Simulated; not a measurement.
# Magnetic order in a calculation of KMnP

KMnP (space group P4/nmm, No. 129). Collinear spins, PBEsol. Red arrows stand for moments up, blue ones for moments down; the arrows' direction in space is only a way to draw them. Other atoms are drawn small. Thin lines mark a cell that repeats in the calculation.

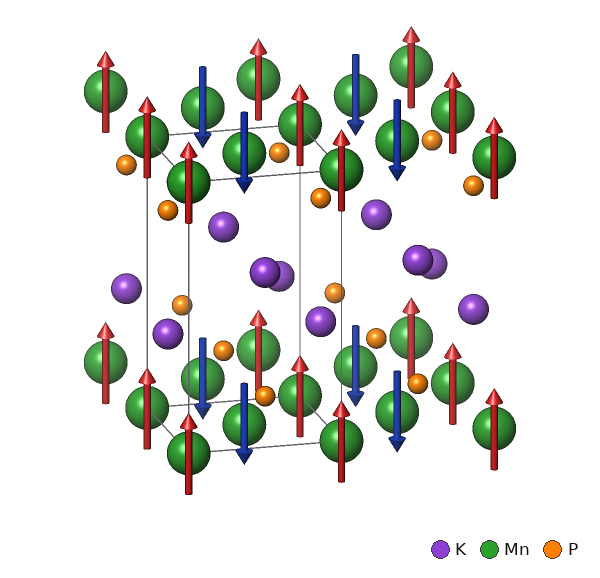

The Mn atoms carry 3.73 μB each, as the program attributes them to the atoms. Counted once each, as many moments point up as down, so the order is antiferromagnetic; the picture shows some atoms more than once. Seen from any one Mn atom, all four Mn at 3.02 Å are antiparallel; all four Mn at 4.28 Å are parallel; all four Mn at 6.05 Å are parallel. One run doesn't tell whether another order has a lower energy.

Run time: 18 s on 4 threads of Intel Xeon 6975P-C (Granite Rapids), shared host (SCF, PBEsol, spin-polarised, KMnP, 6 atoms, k-mesh 10×10×6, cutoff 420 eV).
